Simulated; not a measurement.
**Run report: AlV$_{14}$, geometry relaxation (part 1 of 2)**

AlV$_{14}$ (defect cell, 15 atoms in the cell), computed with DFT PBE, scalar-relativistic, plane waves, PAW, no spin polarisation.

The structure derives from an entry of the Crystallography Open Database. It belongs to a series of runs on one base structure; here: Al after trading places with the vacancy, charge +0, atoms relaxed.

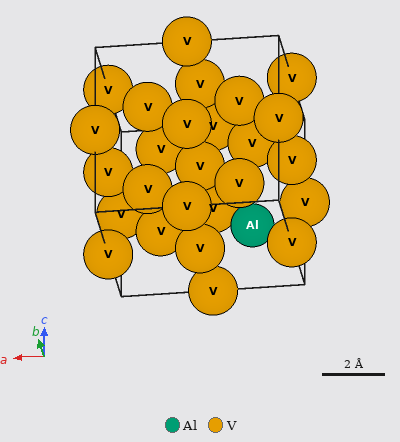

Fig. 1: The starting structure (spheres-only view of the cell of the calculation, seen at an oblique angle).

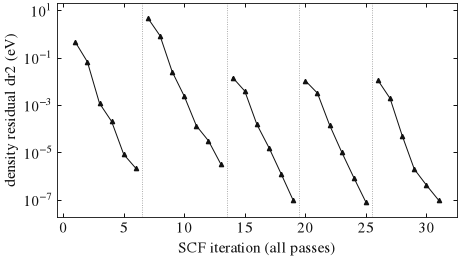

Fig. 2: Convergence of the self-consistent field: density residual dr2 against the SCF iteration. The dotted lines part the SCF passes of the relaxation: geometry steps, rejected trials and re-solves on a re-selected basis. The 5 passes take 6 to 7 iterations each, 31 in all.

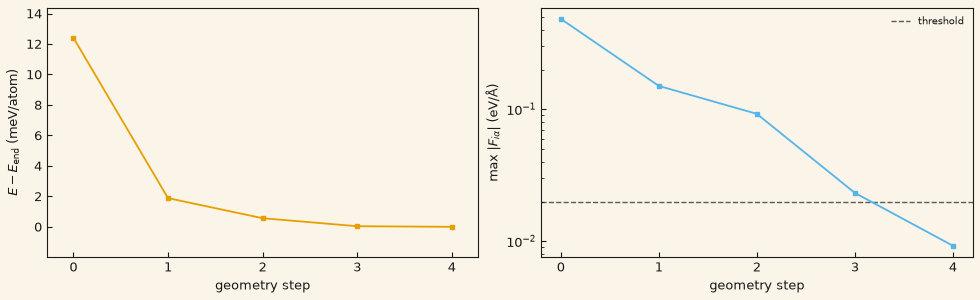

Fig. 3: Progress of the relaxation, step by step (the first geometry is step 0 here and step 1 in the log).

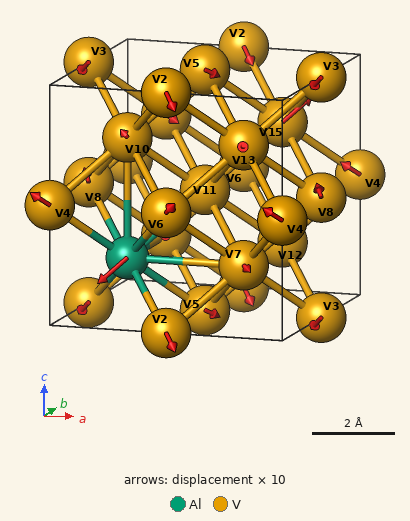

Fig. 4: The starting structure with the displacements as red arrows, magnified 10 times (ball-and-stick view of the cell of the calculation, seen slightly off an axis). The largest moves, 0.10 Å, are those of Al1 and V15. By element the largest moves are Al 0.10 Å, V 0.10 Å. The cell doesn't change. Among the contacts that change: Al1–V11 2.596 → 2.705 Å, V2–V15 2.596 → 2.496 Å, V11–V15 2.596 → 2.690 Å, Al1–V5 2.596 → 2.680 Å. The energy falls by 12.4 meV per atom in 4 geometry steps. Largest force component: 0.48 eV/Å at the start, 0.0092 eV/Å at the end. (Atoms are counted from 1 in the order of the input.)

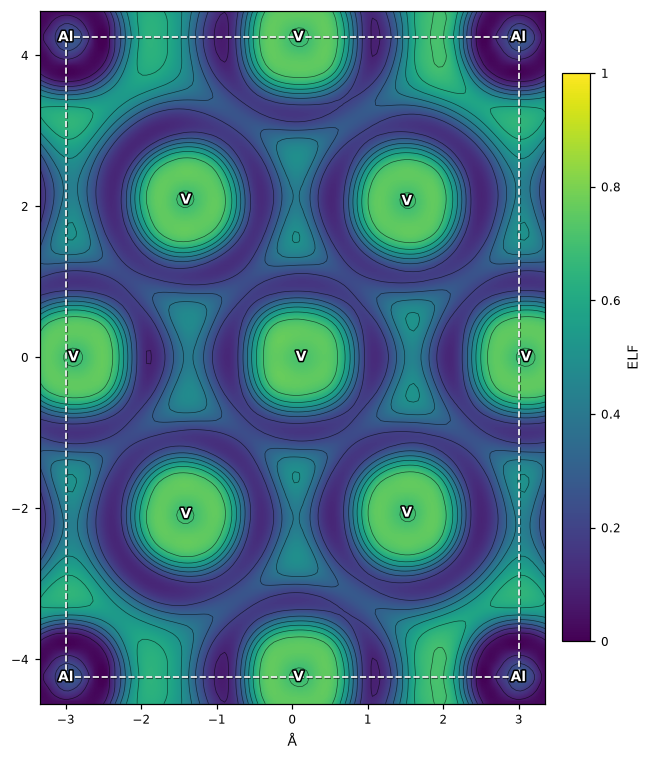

Fig. 5: ELF on the (011) plane of the calculation cell. The plane passes through Al and V nuclei. V–V (2.50 Å): the ELF is about 0.25 at the midpoint (no localised pair between them). Al–V (2.63 Å): the ELF is about 0.35 at the midpoint, as expected for nearly free electrons, as in a simple metal. V–V (2.56 Å): the ELF is about 0.25 at the midpoint (no shared electron pair). V–V (2.61 Å): the ELF is about 0.30 at the midpoint (no shared electron pair). Al–V (2.68 Å): the ELF is about 0.35 at the midpoint (no shared electron pair). The strong features right at V lie inside the PAW spheres (semicore, d or f shells) and say nothing about bonding. The fields are those of the smooth PAW valence density.

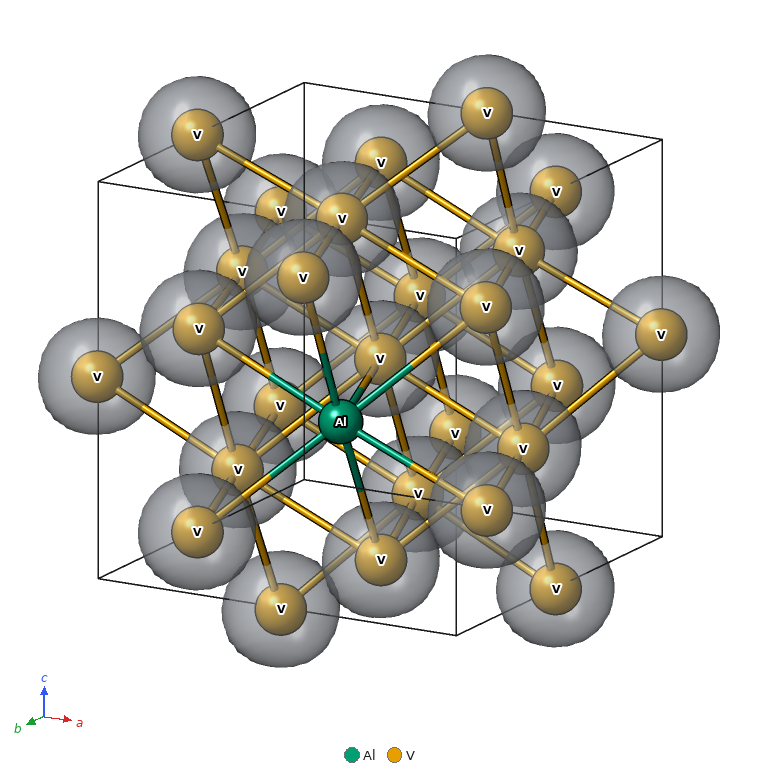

Fig. 6: Isosurface of the valence charge density (pseudo) at 0.8 e/Å³ (grey), seen at an oblique angle. Sticks mark near contacts. The outline is the calculation cell. At this value the density breaks into separate islands; it holds about 70 % of the electrons treated as valence (semicore included). It is pinched off along the V–V (2.50 Å), Al–V (2.63 Å), V–V (2.55 Å) and V–V (2.60 Å) contacts. On the grid the lowest density along these lines, outside the cores, is 0.34 e/Å³ (V–V, 2.50 Å), 0.25 e/Å³ (Al–V, 2.63 Å), 0.31 e/Å³ (V–V, 2.55 Å) and 0.3 e/Å³ (V–V, 2.60 Å).

The input and output of the run follow.

Input
```yaml
crystal:
  lattice:
    - [5.9943502986, 0.0, 0.0]
    - [0.0, 5.9943502986, 0.0]
    - [0.0, 0.0, 5.9943502986]
  atoms:
    - { symbol: Al, position: [0.25, 0.25, 0.25] }
    - { symbol: V, position: [0.5, 0.0, 0.0] }
    - { symbol: V, position: [0.0, 0.5, 0.0] }
    - { symbol: V, position: [0.0, 0.0, 0.5] }
    - { symbol: V, position: [0.5, 0.5, 0.0] }
    - { symbol: V, position: [0.5, 0.0, 0.5] }
    - { symbol: V, position: [0.75, 0.25, 0.25] }
    - { symbol: V, position: [0.0, 0.5, 0.5] }
    - { symbol: V, position: [0.25, 0.75, 0.25] }
    - { symbol: V, position: [0.25, 0.25, 0.75] }
    - { symbol: V, position: [0.5, 0.5, 0.5] }
    - { symbol: V, position: [0.75, 0.75, 0.25] }
    - { symbol: V, position: [0.75, 0.25, 0.75] }
    - { symbol: V, position: [0.25, 0.75, 0.75] }
    - { symbol: V, position: [0.75, 0.75, 0.75] }
basis:
  ecutwfc: 420
  xc_grid: 2
kpoints:
  mp_grid: { grid: [4, 4, 4], shift: [0.5, 0.5, 0.5] }
hamiltonian:
  xc: pbe
scf:
  occupations: { method: gaussian, width: 0.1 }
output:
  forces: true
  stress: false
  eigenvalues: true
  write_density: true
  write_potential: true
  elf: true
  volumetric_format: npy
relax:
  adjacent_minimum: "off"
  f_tol: 0.02
  max_steps: 60
```

Launched with:
```bash
dft run input.yaml --threads 4 --pin off --max-ram 8192MiB --backend cpu --events-out ev --progress --plain --runs-dir out
```

The program's output
```
Engine: dft, x86_64-unknown-linux-gnu
Pseudopotentials: kind: paw
Pseudopotential: Al, paw, valence charge 3, recommended cutoff 420 eV (normal), Al.paw
Pseudopotential: V, paw, valence charge 13, recommended cutoff 420 eV (normal), V.paw
Functional definition: PBE
  parameter kappa = 0.804
  parameter beta = 0.06672455060314922
  exchange = pbe_x(kappa = kappa, mu = beta*pi^2/3)
  correlation = pbe_c(beta = beta)
Crystal: 15 atoms, lattice volume = 215.390 Å³
Basis set: ecut = 420 eV, 4169 PW (Γ), exchange–correlation on 90×90×90 points (8 copies of the dense FFT grid, shifted against one another)
Bands: 111, of which v1, the nominal top of the filled ones, is band 93 counted from 1 (92 counted from 0)
Symmetry: 6 space group operations
Space group: R3m (ITA 160), of the structure as read, at distance tolerance 6.0e-5 Å
k-points: 10 of 64 (time reversal used)
Non-local potential: Al, projectors of the file, l = 0: 2, l = 1: 2, l = 2: 1
Non-local potential: V, projectors of the file, l = 0: 3, l = 1: 2, l = 2: 3, l = 3: 1
PAW form: soft (Blöchl's): semilocal exchange-correlation on the pseudo side does not see the compensation charge
PAW one-centre angular grid: Al, 110 points (default); XC on 64 Gauss nodes
PAW one-centre angular grid: V, 590 points (default); XC on 64 Gauss nodes
Initial density: superposition of atomic densities (neutral atoms: chi_scale 0, normalization atom), corrected by the library's trained network
Initial wavefunctions: pseudopotential atomic-orbital guess
Functional: x = pbe(κ = 0.804, μ = 0.2195149727645171), c = pbe(β = 0.06672455060314922)
SCF iter   1: F=—  HF=-41309.051999 eV  |F-HF|=—  |Δ(HF+E_count)|=         —  Δρ=1.13e-2  dr2=4.56e-1  ethr=1.77e-3  ⟨swp⟩=6.8  Hψ=4064  notcnv=0
preconditioner: auto → Kerker (q_TF=auto, 2.660 Å⁻¹)  [metal: Δε(μ)=0.021 eV  Ē_g=2.867 eV  σ=0.100 eV  W_gap=0.12  n_scr=80 (ndim 8)  ℏωp=21.6 eV  f_vac=0.001  D(μ)=22.57/eV (n_scr^D=304)]
SCF iter   2: F=—  HF=-41309.029406 eV  |F-HF|=—  |Δ(HF+E_count)|=   2.26e-2  Δρ=4.52e-3  dr2=6.62e-2  ethr=2.46e-4  ⟨swp⟩=1.2  Hψ=1282  notcnv=0
SCF iter   3: F=—  HF=-41309.026196 eV  |F-HF|=—  |Δ(HF+E_count)|=   3.21e-3  Δρ=9.07e-4  dr2=1.18e-3  ethr=3.58e-5  ⟨swp⟩=2.0  Hψ=1289  notcnv=0
SCF iter   4: F=—  HF=-41309.026097 eV  |F-HF|=—  |Δ(HF+E_count)|=   9.86e-5  Δρ=3.56e-4  dr2=2.03e-4  ethr=6.37e-7  ⟨swp⟩=2.0  Hψ=1383  notcnv=0
iter 5 did not close the SCF: its close was put off for the readings that it lacked (scf_convergence_deferred on its scf_iter line)
SCF iter   5: F=-41309.026103 eV  HF=-41309.026105 eV  |F-HF|=2.36e-6  |Δ(HF+E_count)|=   8.20e-6  Δρ=5.77e-5  dr2=8.28e-6  ethr=1.10e-7  ⟨swp⟩=2.0  Hψ=1381  notcnv=0
SCF iter   6: F=-41309.026105 eV  HF=-41309.026106 eV  |F-HF|=1.13e-6  |Δ(HF+E_count)|=   8.49e-7  Δρ=2.61e-5  dr2=2.14e-6  ethr=4.47e-9  ⟨swp⟩=15.3  Hψ=8020  notcnv=0
SCF 1 converged in 6 iterations: F = -41309.026105 eV  dr2 = 2.14e-6
  greatest PAW one-centre occupation: 1.000 electrons in one spin orbital (limit 2), on the V atom at site 7 (counted from 0), in its partial waves of l = 0
relax step   1: F+E_penalty+E_count = -41309.02610496 eV  Δ(F+E_penalty+E_count) = +0.000e0 eV  max|allowed force component| = 4.849e-1 eV/Å  Δτ_max = 0.0000 Å  (6 SCF iters, dr2 threshold 1.00e-5 eV, accepted)
Initial density: handed on by an earlier stage of this run
Initial wavefunctions: those handed on with the density
iter 1 solved again at ethr=2.45e-3 eV; its pass at ethr=3.10e-3 eV (dr2=4.53e0 eV) is discarded
SCF iter   1: F=—  HF=-41309.419251 eV  |F-HF|=—  |Δ(HF+E_count)|=         —  Δρ=2.70e-2  dr2=4.61e0  ethr=2.45e-3  ⟨swp⟩=1.0  Hψ=3321  notcnv=0  defer=54
preconditioner: auto → Kerker (q_TF=auto, 2.660 Å⁻¹)  [metal: Δε(μ)=0.024 eV  Ē_g=2.881 eV  σ=0.100 eV  W_gap=0.13  n_scr=80 (ndim 8)  ℏωp=21.6 eV  f_vac=0.000  D(μ)=23.93/eV (n_scr^D=340)]
SCF iter   2: F=—  HF=-41309.239561 eV  |F-HF|=—  |Δ(HF+E_count)|=   1.80e-1  Δρ=9.88e-3  dr2=8.37e-1  ethr=2.45e-3  ⟨swp⟩=2.0  Hψ=1056  notcnv=0  defer=54
SCF iter   3: F=—  HF=-41309.186941 eV  |F-HF|=—  |Δ(HF+E_count)|=   5.26e-2  Δρ=1.78e-3  dr2=2.56e-2  ethr=4.53e-4  ⟨swp⟩=1.5  Hψ=1040  notcnv=0  defer=81
SCF iter   4: F=—  HF=-41309.184479 eV  |F-HF|=—  |Δ(HF+E_count)|=   2.46e-3  Δρ=8.90e-4  dr2=2.36e-3  ethr=1.39e-5  ⟨swp⟩=2.0  Hψ=1519  notcnv=0  defer=81
SCF iter   5: F=—  HF=-41309.184005 eV  |F-HF|=—  |Δ(HF+E_count)|=   4.74e-4  Δρ=1.70e-4  dr2=1.33e-4  ethr=1.28e-6  ⟨swp⟩=2.0  Hψ=1468  notcnv=0  defer=85
SCF iter   6: F=—  HF=-41309.183988 eV  |F-HF|=—  |Δ(HF+E_count)|=   1.69e-5  Δρ=9.09e-5  dr2=3.09e-5  ethr=7.21e-8  ⟨swp⟩=2.0  Hψ=1413  notcnv=0  defer=85
SCF iter   7: F=-41309.183982 eV  HF=-41309.183984 eV  |F-HF|=2.55e-6  |Δ(HF+E_count)|=   3.32e-6  Δρ=2.71e-5  dr2=3.35e-6  ethr=7.94e-9  ⟨swp⟩=18.5  Hψ=9325  notcnv=0
SCF 2 converged in 7 iterations: F = -41309.183982 eV  dr2 = 3.35e-6
relax step   2: F+E_penalty+E_count = -41309.18398178 eV  Δ(F+E_penalty+E_count) = -1.579e-1 eV  max|allowed force component| = 1.504e-1 eV/Å  Δτ_max = 0.0723 Å  (7 SCF iters, dr2 threshold 1.47e-5 eV, accepted)
iter 1 solved again at ethr=8.05e-6 eV; its pass at ethr=3.10e-3 eV (dr2=1.49e-2 eV) is discarded
SCF iter   1: F=—  HF=-41309.205607 eV  |F-HF|=—  |Δ(HF+E_count)|=         —  Δρ=2.41e-3  dr2=1.44e-2  ethr=8.05e-6  ⟨swp⟩=2.0  Hψ=3054  notcnv=0  defer=87
preconditioner: auto → Kerker (q_TF=auto, 2.660 Å⁻¹)  [metal: Δε(μ)=0.008 eV  Ē_g=2.879 eV  σ=0.100 eV  W_gap=0.04  n_scr=80 (ndim 8)  ℏωp=21.6 eV  f_vac=0.000  D(μ)=22.31/eV (n_scr^D=304)]
SCF iter   2: F=—  HF=-41309.204369 eV  |F-HF|=—  |Δ(HF+E_count)|=   1.24e-3  Δρ=1.26e-3  dr2=3.87e-3  ethr=7.77e-6  ⟨swp⟩=1.0  Hψ=1022  notcnv=0  defer=87
SCF iter   3: F=—  HF=-41309.203834 eV  |F-HF|=—  |Δ(HF+E_count)|=   5.35e-4  Δρ=2.33e-4  dr2=1.51e-4  ethr=2.09e-6  ⟨swp⟩=2.0  Hψ=1386  notcnv=0  defer=87
SCF iter   4: F=—  HF=-41309.203754 eV  |F-HF|=—  |Δ(HF+E_count)|=   7.94e-5  Δρ=7.91e-5  dr2=1.57e-5  ethr=8.15e-8  ⟨swp⟩=2.0  Hψ=1394  notcnv=0  defer=87
iter 5 did not close the SCF: its close was put off for the readings that it lacked (scf_convergence_deferred on its scf_iter line)
SCF iter   5: F=-41309.203752 eV  HF=-41309.203753 eV  |F-HF|=7.84e-7  |Δ(HF+E_count)|=   8.90e-7  Δρ=2.19e-5  dr2=1.25e-6  ethr=8.51e-9  ⟨swp⟩=2.0  Hψ=1344  notcnv=0  defer=87
SCF iter   6: F=-41309.203753 eV  HF=-41309.203753 eV  |F-HF|=5.13e-8  |Δ(HF+E_count)|=   2.41e-8  Δρ=6.00e-6  dr2=9.44e-8  ethr=6.76e-10  ⟨swp⟩=14.6  Hψ=7659  notcnv=0
SCF 3 converged in 6 iterations: F = -41309.203753 eV  dr2 = 9.44e-8
relax step   3: F+E_penalty+E_count = -41309.20375314 eV  Δ(F+E_penalty+E_count) = -1.977e-2 eV  max|allowed force component| = 9.234e-2 eV/Å  Δτ_max = 0.0306 Å  (6 SCF iters, dr2 threshold 1.41e-6 eV, accepted)
SCF iter   1: F=—  HF=-41309.212762 eV  |F-HF|=—  |Δ(HF+E_count)|=         —  Δρ=2.40e-3  dr2=1.06e-2  ethr=9.53e-5  ⟨swp⟩=2.1  Hψ=1826  notcnv=0  defer=87
preconditioner: auto → Kerker (q_TF=auto, 2.660 Å⁻¹)  [metal: Δε(μ)=0.019 eV  Ē_g=2.880 eV  σ=0.100 eV  W_gap=0.11  n_scr=80 (ndim 8)  ℏωp=21.6 eV  f_vac=0.000  D(μ)=21.99/eV (n_scr^D=256)]
SCF iter   2: F=—  HF=-41309.212039 eV  |F-HF|=—  |Δ(HF+E_count)|=   7.23e-4  Δρ=1.30e-3  dr2=3.17e-3  ethr=5.73e-6  ⟨swp⟩=1.0  Hψ=1280  notcnv=0  defer=87
SCF iter   3: F=—  HF=-41309.211746 eV  |F-HF|=—  |Δ(HF+E_count)|=   2.94e-4  Δρ=2.50e-4  dr2=1.44e-4  ethr=1.71e-6  ⟨swp⟩=2.0  Hψ=1386  notcnv=0  defer=87
SCF iter   4: F=—  HF=-41309.211631 eV  |F-HF|=—  |Δ(HF+E_count)|=   1.14e-4  Δρ=7.46e-5  dr2=1.04e-5  ethr=7.78e-8  ⟨swp⟩=2.0  Hψ=1394  notcnv=0  defer=87
SCF iter   5: F=—  HF=-41309.211630 eV  |F-HF|=—  |Δ(HF+E_count)|=   1.11e-6  Δρ=2.39e-5  dr2=8.71e-7  ethr=5.62e-9  ⟨swp⟩=2.3  Hψ=1597  notcnv=0  defer=87
SCF iter   6: F=-41309.211631 eV  HF=-41309.211631 eV  |F-HF|=2.84e-8  |Δ(HF+E_count)|=   1.66e-7  Δρ=5.86e-6  dr2=7.96e-8  ethr=4.43e-10  ⟨swp⟩=15.9  Hψ=7630  notcnv=0
SCF 4 converged in 6 iterations: F = -41309.211631 eV  dr2 = 7.96e-8
relax step   4: F+E_penalty+E_count = -41309.21163051 eV  Δ(F+E_penalty+E_count) = -7.877e-3 eV  max|allowed force component| = 2.324e-2 eV/Å  Δτ_max = 0.0337 Å  (6 SCF iters, dr2 threshold 8.20e-7 eV, accepted)
SCF iter   1: F=—  HF=-41309.213072 eV  |F-HF|=—  |Δ(HF+E_count)|=         —  Δρ=1.37e-3  dr2=1.10e-2  ethr=1.65e-6  ⟨swp⟩=2.0  Hψ=1789  notcnv=0  defer=8
preconditioner: auto → Kerker (q_TF=auto, 2.660 Å⁻¹)  [metal: Δε(μ)=0.016 eV  Ē_g=2.879 eV  σ=0.100 eV  W_gap=0.09  n_scr=80 (ndim 8)  ℏωp=21.6 eV  f_vac=0.000  D(μ)=22.03/eV (n_scr^D=256)]
SCF iter   2: F=—  HF=-41309.212547 eV  |F-HF|=—  |Δ(HF+E_count)|=   5.24e-4  Δρ=5.07e-4  dr2=1.89e-3  ethr=1.65e-6  ⟨swp⟩=1.0  Hψ=1280  notcnv=0  defer=8
SCF iter   3: F=—  HF=-41309.212390 eV  |F-HF|=—  |Δ(HF+E_count)|=   1.58e-4  Δρ=1.04e-4  dr2=5.09e-5  ethr=1.02e-6  ⟨swp⟩=1.8  Hψ=1054  notcnv=0  defer=8
SCF iter   4: F=—  HF=-41309.212242 eV  |F-HF|=—  |Δ(HF+E_count)|=   1.48e-4  Δρ=2.38e-5  dr2=1.96e-6  ethr=2.75e-8  ⟨swp⟩=2.0  Hψ=1397  notcnv=0  defer=8
SCF iter   5: F=—  HF=-41309.212242 eV  |F-HF|=—  |Δ(HF+E_count)|=   1.74e-7  Δρ=1.03e-5  dr2=4.16e-7  ethr=1.06e-9  ⟨swp⟩=2.0  Hψ=1408  notcnv=0  defer=8
SCF iter   6: F=-41309.212242 eV  HF=-41309.212242 eV  |F-HF|=7.77e-8  |Δ(HF+E_count)|=   2.20e-8  Δρ=5.21e-6  dr2=9.76e-8  ethr=5.41e-11  ⟨swp⟩=13.4  Hψ=6549  notcnv=0
SCF 5 converged in 6 iterations: F = -41309.212242 eV  dr2 = 9.76e-8
  greatest PAW one-centre occupation: 1.000 electrons in one spin orbital (limit 2), on the V atom at site 5 (counted from 0), in its partial waves of l = 0
relax step   5: F+E_penalty+E_count = -41309.21224169 eV  Δ(F+E_penalty+E_count) = -6.112e-4 eV  max|allowed force component| = 9.241e-3 eV/Å  Δτ_max = 0.0050 Å  (6 SCF iters, accepted)
SCF converged after 6 iterations
Free energy (F): -41309.212242 eV
Harris-Foulkes:  -41309.212242 eV  (|F-HF|=7.77e-8)
Internal energy: -41309.101790 eV  (E = F + TS)
E sigma→0 (E₀):  -41309.157016 eV
Entropy (-TS):   -0.110451 eV (-7.363 meV/atom)
Fermi energy:    14.969421 eV
```

Run time: the PBE relaxation behind this (15 atoms in its input) took 55 s (wall time) on 4 threads of Intel Xeon at 2.7 GHz, with a peak memory of 0.86 GiB. The host was shared with other jobs. The program was a development build.
